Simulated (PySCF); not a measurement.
**NClO (nitrosyl chloride) at r2SCAN/cc-pVTZ**

Aim: the vertical ionisation energy of NClO (nitrosyl chloride) at r2SCAN/cc-pVTZ, from 2 runs. 

The calculation is run with PySCF 2.14.0.

1 further run of the same task is left out (set aside as unsound or not needed).

**Measured values to compare with.**

NIST CCCBDB quotes, for the gas: dipole moment 1.9 D.

The runs below are set against these values where they give the same quantity.

**1. The system as given**

NClO has 3 atoms, charge 0, and is taken as a singlet. As SMILES, `O=NCl`. Geometry: relaxed at PBE0-D4/def2-TZVP.

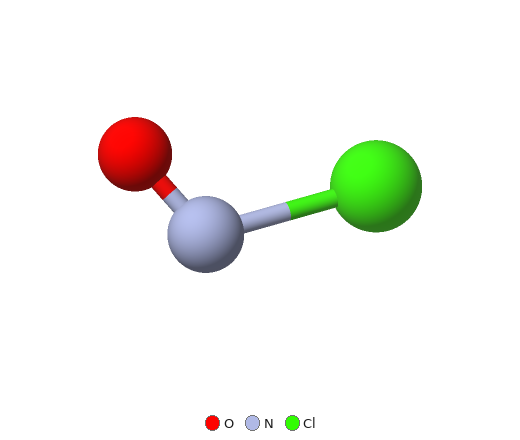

The structure, seen from a chosen angle (oxygen red, nitrogen light blue, chlorine green).

**2. The energy at r2SCAN/cc-pVTZ**

Contents of calc.py:

```python
from pyscf import gto, dft

mol = gto.M(
    atom='O 1.000080 -0.338330 0.513880; N 0.052050 -0.599550 -0.035840; Cl -1.052130 0.937900 -0.478040',
    verbose=3,
    max_memory=1860,
    basis='cc-pvtz',
)

mf = dft.RKS(mol)
mf.xc = 'r2scan'
mf.conv_tol = 1e-10
mf.grids.level = 5
mf.kernel()
if not mf.converged:
    mf = mf.newton().run(mf.mo_coeff, mf.mo_occ)

etot = mf.e_tot
print('E = %.10f Eh' % etot)
```

On the command line:

```console
$ OMP_NUM_THREADS=1 python calc.py
```

What it wrote:

```text
converged SCF energy = -590.073107355855
E = -590.0731073559 Eh
```

Run time: 22 s. Hardware: 1 thread of Arm Neoverse V1, shared host; peak memory 0.48 GiB.

**3. The doublet cation at the same level**

Contents of job.py:

```python
from pyscf import gto, dft

mol = gto.M(
    atom=[
    ('O', (1.000080, -0.338330, 0.513880)),
    ('N', (0.052050, -0.599550, -0.035840)),
    ('Cl', (-1.052130, 0.937900, -0.478040)),
],
    spin=1,
    basis='cc-pvtz',
    max_memory=1860,
    charge=1,
    verbose=4,
)

calc0 = dft.UKS(mol)
calc0.xc = 'r2scan'
calc0.grids.level = 5
calc0.conv_tol = 1e-10
calc0.kernel()
if not calc0.converged:
    calc0 = calc0.newton().run(calc0.mo_coeff, calc0.mo_occ)

energy = calc0.e_tot
print(f'total energy: {energy:.8f} hartree')
```

On the command line:

```console
$ OMP_NUM_THREADS=1 python job.py
```

What it wrote:

```text
PySCF version 2.14.0

[INPUT] num. atoms = 3
[INPUT] num. electrons = 31
[INPUT] charge = 1
[INPUT] spin (= nelec alpha-beta = 2S) = 1
[INPUT] symmetry False subgroup None
[INPUT] Mole.unit = angstrom
[INPUT] Symbol           X                Y                Z      unit          X                Y                Z       unit  Magmom
[INPUT]  1 O      1.000080000000  -0.338330000000   0.513880000000 AA    1.889877302655  -0.639351039724   0.971092460891 Bohr   0.0
[INPUT]  2 N      0.052050000000  -0.599550000000  -0.035840000000 AA    0.098360244784  -1.132985297983  -0.067727784304 Bohr   0.0
[INPUT]  3 Cl    -1.052130000000   0.937900000000  -0.478040000000 AA   -1.988237547439   1.772374132230  -0.903364676587 Bohr   0.0

nuclear repulsion = 86.2494625031143
number of shells = 27
number of NR pGTOs = 143
number of NR cGTOs = 94
basis = cc-pvtz
ecp = {}

[... 37 lines left out ...]
WARN: HOMO -0.289122955208164 >= LUMO -0.289122955208162
[... 74 lines left out ...]
converged SCF energy = -589.658732572691  <S^2> = 0.76497145  2S+1 = 2.0149158
total energy: -589.65873257 hartree
```

Wall time 60 s (1 thread of Arm Neoverse V1, shared host); peak memory 0.51 GiB.

**4. Outcome**

Level: r2SCAN/cc-pVTZ.

| quantity | value |
| --- | --- |
| singlet NClO: total energy | -590.07311 Eh |
| singlet NClO: dipole moment | 1.78 D |
| singlet NClO: HOMO energy | -7.56 eV |
| singlet NClO: LUMO energy | -4.66 eV |
| singlet NClO: HOMO–LUMO gap | 2.89 eV |
| doublet cation: total energy | -589.65873 Eh |
| doublet cation: HOMO energy (highest over α and β) | -15.99 eV |
| doublet cation: LUMO energy (lowest over α and β) | -14.90 eV |
| doublet cation: ⟨S²⟩ | 0.765 |
| vertical ionisation energy (to the doublet cation) | 11.276 eV |

**Reading.** The vertical ionisation energy comes to 11.28 eV (260 kcal/mol). The negative HOMO energy of the first species, 7.56 eV, lies 3.72 eV below that difference. At r2SCAN/cc-pVTZ: The measured dipole moment is 1.90 D (NIST CCCBDB); the computed value is 0.12 D (6 %) too low.
